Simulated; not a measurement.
# Bands of BaTiO₃ along high-symmetry lines by PBEsol and r²SCAN

BaTiO₃ (space group Pm3̄m, No. 221), with a = 3.970 Å. The same cell and path were run with PBEsol and r²SCAN. Each set has its zero at its own valence-band top.

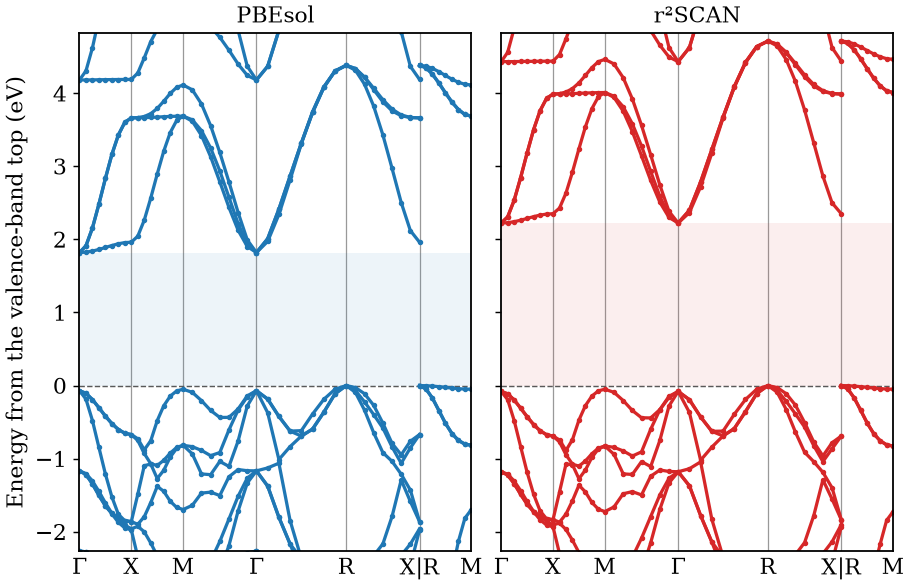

```
functional  gap on the path (eV)  smallest vertical gap (eV)  valence top  conduction bottom
    PBEsol                  1.82                        1.89            R                  Γ
    r²SCAN                  2.22                        2.30            R                  Γ
```

r²SCAN gives the widest gap on this path, 2.22 eV, and PBEsol the narrowest, 1.82 eV: 0.40 eV apart. Both band edges stay at the same points. Spin–orbit coupling isn't included.

Unless a measurement is named, the values are calculated.

Measured cost of the runs behind these results (SCF, dense-mesh levels and bands, from a saved state, BaTiO3, 5 atoms, k-mesh 6×6×6, cutoff 600 eV, dense mesh 12×12×12), all on 4 threads of Arm Neoverse N1, shared host:

| level | wall time |
| --- | --- |
| PBEsol | 7.5 s |
| r2SCAN | 11 s |

Each time is that of one step. Some steps read the files of earlier runs, which need not all be listed here.
